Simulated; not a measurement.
# How λ of LuH₂ changes with the meshes

LuH₂ (space group Fm3̄m, No. 225); a = 4.958 Å. Computed with PBEsol. λ is the coupling constant of electrons and phonons, and the mesh of the coupling is the one on which the scattering of electrons was summed.

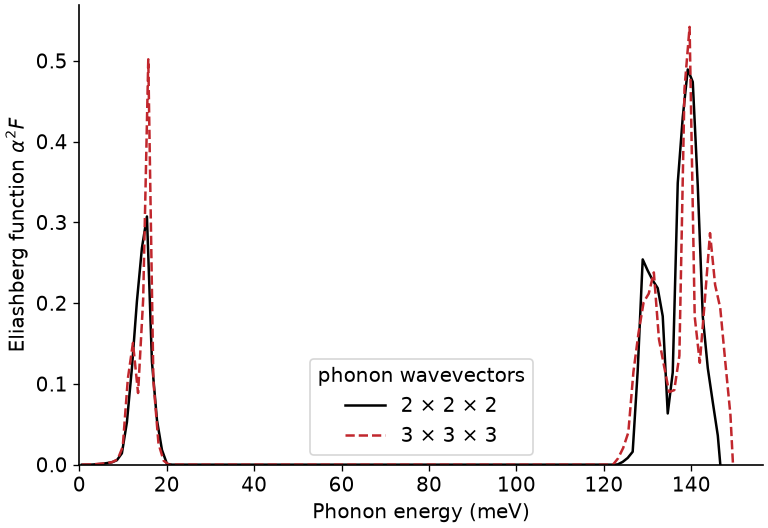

```
phonon wavevectors   k-points  mesh of the coupling      λ  resistivity at 300 K (μΩ cm)
         2 × 2 × 2  8 × 8 × 8          12 × 12 × 12  0.258                          11.4
         3 × 3 × 3  9 × 9 × 9          16 × 16 × 16  0.270                          11.8
```

From the coarser to the finer set of meshes λ goes from 0.258 to 0.270, a change of 4.5 %. The meshes of electrons and phonons grow together, so the change belongs to both. Halving the mesh of the coupling within the last run changes λ by 2 %, so it is settled no better than that. How far the last value still is from that of endlessly fine meshes can't be read off these runs.

Measured cost of the runs behind these results (DFPT phonons and electron-phonon coupling, PBEsol, LuH2, 3 atoms, cutoff 420 eV), all on 4 threads of Arm Neoverse N1, shared host:

| k-mesh | q-mesh | dense mesh | wall time |
| --- | --- | --- | --- |
| 8×8×8 | 2×2×2 | 12×12×12 | 39 s |
| 9×9×9 | 3×3×3 | 16×16×16 | 4.3 min |
